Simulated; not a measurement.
# SbH2+ (singlet): trial inputs and their diagnosis at angle H2–Sb1–H3 = 139.4°

3 inputs are run for SbH2+ (singlet) as typed; the log has to tell whether the result can be used and what must change.

Computed with an electronic-structure code, Gaussian basis. Level: the settings change from run to run.

12 further runs of the same task are left out: 10 that didn't finish, 2 set aside as unsound or not needed.

### 1 The system

The geometry derives from a PBE0/def2-TZVP stationary point (not a proven minimum). One angle is set to the value named; bond lengths are kept. No spin-orbit coupling is included. Elements past krypton take def2 core potentials.

3 atoms, charge 1, spin multiplicity 1.

Atoms are counted from 1 here; the program's logs count them from 0.

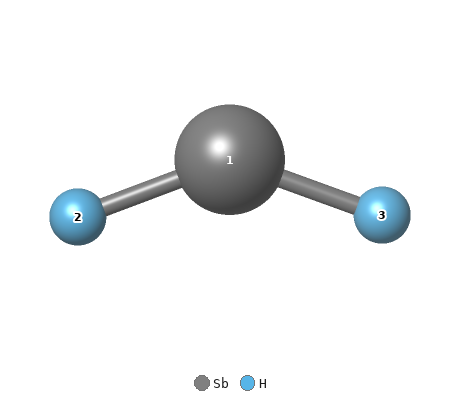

The geometry (antimony grey, hydrogen blue); atoms are numbered from 1 in the order of the file.

### 2 Attempt 1

The input, in.yaml:

```yaml
crystal:
  periodic: [false, false, false]
  atoms:
    - {symbol: Sb, position_ang: [0.000000, -0.009654, 0.000000]}
    - {symbol: H, position_ang: [0.000000, 0.583082, -1.602412]}
    - {symbol: H, position_ang: [0.000000, 0.583107, 1.602403]}
basis:
  gaussian: {orbitals: def2-SVPD}
total_charge: 1
correlation: {method: fic_mrcisd_q, electrons: outside_noble_gas, active_space: {window: {electrons: 2, orbitals: 2}, states: [{multiplicity: 1, weights: [1, 1]}], root: 2}}
scf: {lower_state_search: off}
```

The run is started by

```sh
> dft run in.yaml --threads 1 --pin off --events-out ev --progress --plain --max-ram 2393MiB
```

What it wrote:

```text
Error: the active space averages no state 2, counted from zero
```

It took 0.1 s on 1 thread of Intel Xeon at 2.50GHz, shared host.

**Diagnosis.** The run was refused. The root asked for lies beyond the states averaged. To mend it, average more states or name a lower root.

### 3 Attempt 2

The input, in.yaml:

```yaml
crystal:
  periodic: [false, false, false]
  atoms:
    - {symbol: Sb, position_ang: [0.000000, -0.009654, 0.000000]}
    - {symbol: H, position_ang: [0.000000, 0.583082, -1.602412]}
    - {symbol: H, position_ang: [0.000000, 0.583107, 1.602403]}
basis:
  gaussian: {orbitals: def2-SVP}
total_charge: 1
magnetization: {spin_polarized: false}
correlation: {method: mp2, frozen_orbitals: {Sb: 20}}
output: {forces: true}
```

The command is unchanged.

What it wrote:

```text
Functional definition: HF
  name "HF"
  cite "Fock, Z. Phys. 61, 126 (1930) doi:10.1007/BF01340294"
  parent pbe
  exchange = exact_x
  correlation = 0
Error: "frozen_orbitals" has no count for H
```

Run time: 0.19 s. Hardware: 1 thread of Intel Xeon at 2.50GHz, shared host.

**Diagnosis.** The run was refused. The frozen-orbital counts are incomplete or too large. Cure: leave frozen_orbitals out, or give each element a count that its core has.

### 4 Attempt 3

The input, in.yaml:

```yaml
crystal:
  periodic: [false, false, false]
  atoms:
    - {symbol: Sb, position_ang: [0.000000, -0.009654, 0.000000]}
    - {symbol: H, position_ang: [0.000000, 0.583082, -1.602412]}
    - {symbol: H, position_ang: [0.000000, 0.583107, 1.602403]}
basis:
  gaussian: {orbitals: def2-SVP, fitting: {mean_field: def2-universal-jkfit}}
total_charge: 1
magnetization: {spin_polarized: true, initial_magnetization: 0}
correlation: {method: bccd, electrons: outside_noble_gas}
accuracy: high
frozen_core: true
```

Launched as before.

What it wrote:

```text
Error: YAML parse error: error: line 13 column 1: unknown field `frozen_core`, expected one of crystal, accuracy, basis, kpoints, hamiltonian, magnetization, projection, total_charge, correlation, batch, efield, external_charges, scf, relax, neb, saddle, md, ramp, phonons, dielectric, real_time, elastic, magnetic_configurations, gw, evaluate, workflow, output, checkpoint, execution
  --> <input>:13:1
   |
11 | correlation: {method: bccd, electrons: outside_noble_gas}
12 | accuracy: high
13 | frozen_core: true
   | ^ unknown field `frozen_core`, expected one of crystal, accuracy, basis, kpoints, hamiltonian, magnetization, projection, total_charge, correlation, batch, efield, external_charges, scf, relax, neb, saddle, md, ramp, phonons, dielectric, real_time, elastic, magnetic_configurations, gw, evaluate, workflow, output, checkpoint, execution
```

Wall time 0.03 s (1 thread of Intel Xeon at 2.50GHz, shared host).

Diagnosis: The run was refused. The input holds a key that the program doesn't read here. To mend it, remove it or spell it as the reference does.

### 5 How the runs ended

| attempt | level | ended | cause | time |
| --- | --- | --- | --- | --- |
| 1 | MRCISD+Q(2,2)/def2-SVPD | refused | the root asked for lies beyond the states averaged | 0.1 s |
| 2 | MP2 on RHF/def2-SVP | refused | the frozen-orbital counts are incomplete or too large | 0.19 s |
| 3 | BCCD on UHF/def2-SVP | refused | the input holds a key that the program doesn't read here | 0.03 s |

3 refused.
